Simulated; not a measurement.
# Al: a line through an energy map

One line of a two-coordinate grid on Al (Im-3m, No. 229; 8 atoms in the cell): shift of Al1 along [0 1 0] is varied, at shift of Al1 along [1 0 0] = −0.944 Å.

Method: DFT PBE, scalar-relativistic, plane waves, PAW.

1 further run of the same task is left out (set aside as unsound or not needed).

### 1 The starting structure

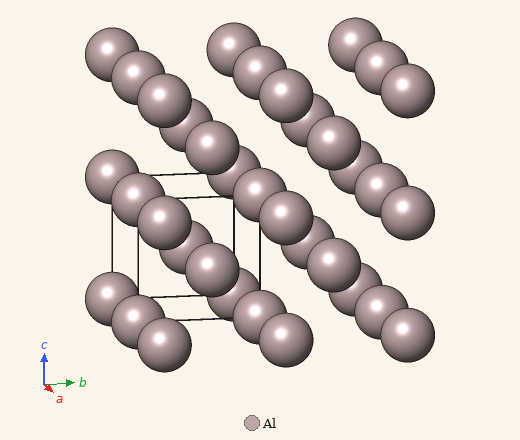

The starting structure, seen slightly off an axis (aluminium light grey). 2×2×2 cells are drawn. Atoms on the faces are drawn again on the opposite ones. The cell drawn here is the conventional one.

As a file:

```xyz
1
Lattice="-1.6175 1.6175 1.6175 1.6175 -1.6175 1.6175 1.6175 1.6175 -1.6175" Properties=species:S:1:pos:R:3 pbc="T T T"
Al    0.0000    0.0000    0.0000
```

It goes back to an entry of the Materials Project, which need not be the stable form.

This cell was relaxed beforehand with the same method: volume 16.93 Å³/atom, gap on the mesh none (metal).

### 2 The scan

Atoms count from 1 in the order of the input.

One atom moved over a plane, all else fixed.

- shift of Al1 along [1 0 0]: 11 values from −1.180 to 1.180 Å
- shift of Al1 along [0 1 0]: 11 values from −1.180 to 1.180 Å

Nothing else is relaxed (all other atoms fixed). Energies count from the relaxed crystal. Points are written as (first, second).

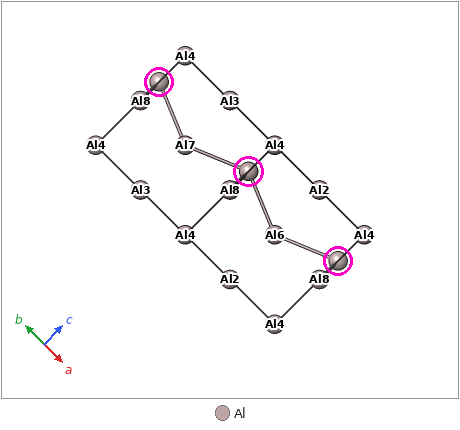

The geometry at (−0.944 Å, −0.944 Å). Rings mark the moved atoms.

### 3 Point (−0.944 Å, −0.944 Å)

File input.yaml:

```yaml
crystal:
  lattice:
    - [3.2349246271, -3.2349246271, -3.2349246271]
    - [-3.2349246271, 3.2349246271, -3.2349246271]
    - [3.2349246271, 3.2349246271, 3.2349246271]
  atoms:
    - { symbol: Al, position: [0.3540924274, 0.3540924274, -0.2918151453] }
    - { symbol: Al, position: [0.5, 0.0, 0.0] }
    - { symbol: Al, position: [0.0, 0.5, 0.0] }
    - { symbol: Al, position: [0.0, 0.0, 0.0] }
    - { symbol: Al, position: [0.5, 0.5, 0.5] }
    - { symbol: Al, position: [0.5, 0.0, 0.5] }
    - { symbol: Al, position: [0.0, 0.5, 0.5] }
    - { symbol: Al, position: [0.0, 0.0, 0.5] }
basis:
  ecutwfc: 420
kpoints:
  mp_grid: { grid: [10, 10, 10] }
hamiltonian:
  xc: pbe
  pseudopotentials: { kind: paw, paw: { folder: soft_1 } }
scf:
  occupations: { method: gaussian, width: 0.15 }
output:
  forces: true
  stress: true
  eigenvalues: true
```

Started as:

```console
dft run input.yaml --threads 4 --pin off --max-ram 8192MiB --backend cpu --events-out ev --progress --plain --runs-dir out
```

Output (excerpt; [...] marks lines left out):

```text
Warning: RAYON_NUM_THREADS=4 ignored (pool sized by the plan → 4); use --threads N
[...]
Pseudopotentials: kind: paw
Pseudopotential: Al, paw, valence charge 3, recommended cutoff 420 eV (normal), <dir>
Functional definition: PBE
[...]
Crystal: 8 atoms, lattice volume = 135.411 Å³
Basis set: ecut = 420 eV, 2659 PW (Γ), exchange–correlation on 80×80×80 points (8 copies of the dense FFT grid, shifted against one another)
Bands: 20, of which v1, the nominal top of the filled ones, is band 12 counted from 1 (11 counted from 0)
Symmetry: 4 space group operations
Space group: Fmm2 (ITA 42), of the structure as read, at distance tolerance 5.1e-5 Å
k-points: 171 of 1000 (time reversal used)
[...]
SCF iter   1: F=—  HF=-4293.925229 eV  |F-HF|=—  |Δ(HF+E_count)|=         —  Δρ=3.97e-2  dr2=4.91e0  ethr=3.10e-3  ⟨swp⟩=7.4  Hψ=22168  notcnv=0
[...]
SCF iter   7: F=-4292.337493 eV  HF=-4292.337493 eV  |F-HF|=1.46e-8  |Δ(HF+E_count)|=   4.93e-8  Δρ=3.82e-6  dr2=3.21e-8  ethr=4.17e-10  ⟨swp⟩=10.1  Hψ=19878  notcnv=0
[...]
SCF converged after 7 iterations
Free energy (F): -4292.337493 eV
[...]
E sigma→0 (E₀):  -4292.321208 eV
Entropy (-TS):   -0.032571 eV (-4.071 meV/atom)
Fermi energy:    7.519066 eV
[...]
--- Forces (eV/Å), atoms counted from 1 ---
  atom   1  Al     9.34738500     9.34738500     0.00000000
  atom   2  Al     0.08147907     0.08147907     0.00000000
  atom   3  Al     0.08147907     0.08147907    -0.00000000
  atom   4  Al     0.04821413     0.04821413     0.00000000
  atom   5  Al    -4.43509177    -4.43509177   -10.51634580
  atom   6  Al     0.22551981    -0.91389092     0.00000000
  atom   7  Al    -0.91389092     0.22551981     0.00000000
  atom   8  Al    -4.43509177    -4.43509177    10.51634580
[...]
--- Stress (GPa, compression-positive) ---
        7.956062       5.560744      -0.000000
        5.560744       7.956062       0.000000
       -0.000000       0.000000      38.069330
  P = ⅓ Tr σ = 17.9938 GPa (179.938 kbar)
--- Band table (eV; the first three rows and the last of 171) ---
  k-point 0: bands = ["-3.6202", "1.6844", "2.4637", "2.5373", "3.0893", "3.1130", "3.3836", "3.6972", "3.9644", "4.0228", "4.2285", "4.3260", "5.7362", "9.1527", "9.5783", "9.6709", "10.4440", "10.5266", "12.2425", "13.8859"]
[...]
```

It took 10 s on 4 threads of AMD EPYC 7R43 (Zen 3), shared host; peak memory 0.71 GiB.

On the map this point reads 6.9 eV.

### 4 Changing settings: xc pbesol, eigensolver.kind davidson, ecutwfc left out

Changes to input.yaml since step 3:

```diff
@@ -14,4 +14,2 @@
     - { symbol: Al, position: [0.0, 0.0, 0.5] }
-basis:
-  ecutwfc: 420
 kpoints:
@@ -19,3 +17,3 @@
 hamiltonian:
-  xc: pbe
+  xc: pbesol
   pseudopotentials: { kind: paw, paw: { folder: soft_1 } }
@@ -23,5 +21,6 @@
   occupations: { method: gaussian, width: 0.15 }
+  eigensolver: { kind: davidson }
 output:
   forces: true
+  eigenvalues: true
   stress: true
-  eigenvalues: true
```

Started as:

```console
dft run input.yaml --threads 4 --pin off --max-ram 8192MiB --backend cpu --events-out ev --progress --plain --runs-dir out
```

Output (excerpt; [...] marks lines left out):

```text
Warning: <dir> the record states the generating functional pbe (its physics header spells it `PBE`), which answers neither for hamiltonian.xc's functional nor for the pbesol family's — results may be inconsistent (PPs are generated against a specific XC)
Warning: RAYON_NUM_THREADS=4 ignored (pool sized by the plan → 4); use --threads N
[...]
Pseudopotentials: kind: paw
Pseudopotential: Al, paw, valence charge 3, recommended cutoff 420 eV (normal), <dir>
Functional definition: PBEsol
[...]
Crystal: 8 atoms, lattice volume = 135.411 Å³
Basis set: ecut = 420 eV, 2659 PW (Γ), exchange–correlation on 80×80×80 points (8 copies of the dense FFT grid, shifted against one another)
Bands: 20, of which v1, the nominal top of the filled ones, is band 12 counted from 1 (11 counted from 0)
Symmetry: 4 space group operations
Space group: Fmm2 (ITA 42), of the structure as read, at distance tolerance 5.1e-5 Å
k-points: 171 of 1000 (time reversal used)
[...]
SCF converged after 9 iterations
Free energy (F): -4188.732514 eV
[...]
E sigma→0 (E₀):  -4188.716215 eV
Entropy (-TS):   -0.032597 eV (-4.075 meV/atom)
Fermi energy:    7.455547 eV
[...]
--- Forces (eV/Å), atoms counted from 1 ---
  atom   1  Al     9.28339432     9.28339432     0.00000000
  atom   2  Al     0.07380320     0.07380320     0.00000000
  atom   3  Al     0.07380320     0.07380320     0.00000000
  atom   4  Al     0.04869728     0.04869728     0.00000000
  atom   5  Al    -4.40457326    -4.40457326   -10.42825767
  atom   6  Al     0.21418512    -0.88474536     0.00000000
  atom   7  Al    -0.88474536     0.21418512     0.00000000
  atom   8  Al    -4.40457326    -4.40457326    10.42825767
[...]
--- Stress (GPa, compression-positive) ---
        6.413006       5.551723      -0.000000
        5.551723       6.413006       0.000000
        0.000000       0.000000      36.329066
  P = ⅓ Tr σ = 16.3850 GPa (163.850 kbar)
--- Band table (eV; the first three rows and the last of 171) ---
  k-point 0: bands = ["-3.6766", "1.6278", "2.4048", "2.4790", "3.0294", "3.0504", "3.3236", "3.6374", "3.9073", "3.9663", "4.1690", "4.2650", "5.6605", "9.0877", "9.5115", "9.6020", "10.3787", "10.4606", "12.1701", "13.8056"]
[...]
```

Run time: 15 s. Hardware: 4 threads of AMD EPYC 7R43 (Zen 3), shared host; peak memory 0.56 GiB.

| run | ending | energy change | pressure (GPa) | gap (eV) | force (eV/Å) | cycles | time |
| --- | --- | --- | --- | --- | --- | --- | --- |
| step 3 | converged | - | 18.0 | 0.00 | 13.22 | 7 | 10 s |
| variant | converged | not comparable | 16.4 | 0.00 | 13.13 | 9 | 15 s |

A change of functional puts the total energy on another scale; the pressure goes from 18.0 to 16.4 GPa and the largest force goes from 13.22 to 13.13 eV/Å. At this fixed cell a lower pressure means that this functional prefers a smaller volume than the reference. Cost: 9 SCF cycles against 7, 15 s against 10 s.

### 5 Point (−0.944 Å, −0.708 Å)

Changes to input.yaml since step 3:

```diff
@@ -6,3 +6,3 @@
   atoms:
-    - { symbol: Al, position: [0.3540924274, 0.3540924274, -0.2918151453] }
+    - { symbol: Al, position: [0.3540924274, 0.3905693205, -0.2553382521] }
     - { symbol: Al, position: [0.5, 0.0, 0.0] }
```

Started as:

```console
dft run input.yaml --threads 4 --pin off --max-ram 8192MiB --backend cpu --events-out ev --progress --plain --runs-dir out
```

Output (excerpt; [...] marks lines left out):

```text
Warning: RAYON_NUM_THREADS=4 ignored (pool sized by the plan → 4); use --threads N
[...]
Pseudopotentials: kind: paw
Pseudopotential: Al, paw, valence charge 3, recommended cutoff 420 eV (normal), <dir>
Functional definition: PBE
[...]
Crystal: 8 atoms, lattice volume = 135.411 Å³
Basis set: ecut = 420 eV, 2659 PW (Γ), exchange–correlation on 80×80×80 points (8 copies of the dense FFT grid, shifted against one another)
Bands: 20, of which v1, the nominal top of the filled ones, is band 12 counted from 1 (11 counted from 0)
Symmetry: 2 space group operations
Space group: Cm (ITA 8), of the structure as read, at distance tolerance 5.1e-5 Å
k-points: 282 of 1000 (time reversal used)
[...]
SCF iter   1: F=—  HF=-4295.684128 eV  |F-HF|=—  |Δ(HF+E_count)|=         —  Δρ=3.63e-2  dr2=4.02e0  ethr=3.10e-3  ⟨swp⟩=7.3  Hψ=35990  notcnv=0
[...]
Entropy (-TS):   -0.032694 eV (-4.087 meV/atom)
Fermi energy:    7.548043 eV
[...]
--- Forces (eV/Å), atoms counted from 1 ---
  atom   1  Al     7.67405393     7.83208982     0.00000000
  atom   2  Al     0.06644061     0.16224553    -0.04820909
  atom   3  Al     0.06644061     0.16224553     0.04820909
  atom   4  Al    -0.00644638     0.01927643     0.00000000
  atom   5  Al    -3.12698251    -4.15046387    -7.35061826
  atom   6  Al    -0.03351538    -0.20733258     0.00000000
  atom   7  Al    -1.51300862     0.33240715     0.00000000
  atom   8  Al    -3.12698251    -4.15046387     7.35061826
[...]
--- Stress (GPa, compression-positive) ---
        7.242679       5.580529       0.000000
        5.580529       8.121398       0.000000
        0.000000       0.000000      25.961688
  P = ⅓ Tr σ = 13.7753 GPa (137.753 kbar)
--- Band table (eV; the first three rows and the last of 282) ---
  k-point 0: bands = ["-3.5636", "1.8183", "2.6071", "2.6150", "3.1670", "3.1866", "3.3700", "3.7366", "3.9379", "3.9761", "4.2094", "4.3056", "5.5376", "9.2111", "9.5573", "9.6820", "10.4274", "10.5306", "12.3209", "13.9554"]
[...]
```

Run time: 16 s. Hardware: 4 threads of AMD EPYC 7R43 (Zen 3), shared host; peak memory 0.94 GiB.

Energy on the map's scale: 4.9 eV.

### 6 Changed: eigensolver.kind davidson, ecutwfc left out

Changes to input.yaml since step 5:

```diff
@@ -14,4 +14,2 @@
     - { symbol: Al, position: [0.0, 0.0, 0.5] }
-basis:
-  ecutwfc: 420
 kpoints:
@@ -23,5 +21,6 @@
   occupations: { method: gaussian, width: 0.15 }
+  eigensolver: { kind: davidson }
 output:
   forces: true
+  eigenvalues: true
   stress: true
-  eigenvalues: true
```

Started as:

```console
dft run input.yaml --threads 4 --pin off --max-ram 8192MiB --backend cpu --events-out ev --progress --plain --runs-dir out
```

Output (excerpt; [...] marks lines left out):

```text
Warning: RAYON_NUM_THREADS=4 ignored (pool sized by the plan → 4); use --threads N
[...]
Pseudopotentials: kind: paw
Pseudopotential: Al, paw, valence charge 3, recommended cutoff 420 eV (normal), <dir>
Functional definition: PBE
[...]
Crystal: 8 atoms, lattice volume = 135.411 Å³
Basis set: ecut = 420 eV, 2659 PW (Γ), exchange–correlation on 80×80×80 points (8 copies of the dense FFT grid, shifted against one another)
Bands: 20, of which v1, the nominal top of the filled ones, is band 12 counted from 1 (11 counted from 0)
Symmetry: 2 space group operations
Space group: Cm (ITA 8), of the structure as read, at distance tolerance 5.1e-5 Å
k-points: 282 of 1000 (time reversal used)
[...]
SCF iter   1: F=—  HF=-4295.653090 eV  |F-HF|=—  |Δ(HF+E_count)|=         —  Δρ=3.62e-2  dr2=4.02e0  ethr=1.00e-1  ⟨swp⟩=4.5  Hψ=22924  notcnv=0
[...]
Entropy (-TS):   -0.032694 eV (-4.087 meV/atom)
Fermi energy:    7.548047 eV
[...]
--- Forces (eV/Å), atoms counted from 1 ---
  atom   1  Al     7.67402769     7.83205988     0.00000000
  atom   2  Al     0.06644985     0.16225297    -0.04821288
  atom   3  Al     0.06644985     0.16225297     0.04821288
  atom   4  Al    -0.00643224     0.01929406     0.00000000
  atom   5  Al    -3.12698601    -4.15046241    -7.35059775
  atom   6  Al    -0.03351861    -0.20734137     0.00000000
  atom   7  Al    -1.51301588     0.33239443     0.00000000
  atom   8  Al    -3.12698601    -4.15046241     7.35059775
[...]
--- Stress (GPa, compression-positive) ---
        7.242685       5.580555       0.000000
        5.580555       8.121403       0.000000
        0.000000       0.000000      25.961625
  P = ⅓ Tr σ = 13.7752 GPa (137.752 kbar)
--- Band table (eV; the first three rows and the last of 282) ---
  k-point 0: bands = ["-3.5636", "1.8183", "2.6071", "2.6150", "3.1670", "3.1866", "3.3700", "3.7367", "3.9379", "3.9761", "4.2094", "4.3056", "5.5375", "9.2111", "9.5573", "9.6820", "10.4274", "10.5306", "12.3209", "13.9554"]
[...]
```

Run time: 24 s. Hardware: 4 threads of AMD EPYC 7R43 (Zen 3), shared host; peak memory 0.67 GiB.

| run | ending | energy change | pressure (GPa) | gap (eV) | force (eV/Å) | cycles | time |
| --- | --- | --- | --- | --- | --- | --- | --- |
| step 5 | converged | 0 | 13.8 | 0.00 | 10.97 | 7 | 16 s |
| variant | converged | 0.0 meV/atom | 13.8 | 0.00 | 10.97 | 9 | 24 s |

With the changed solver the energy agrees within 0.5 meV/atom. Cost: 9 SCF cycles against 7, 24 s against 16 s.

[end of part 1 of 2]
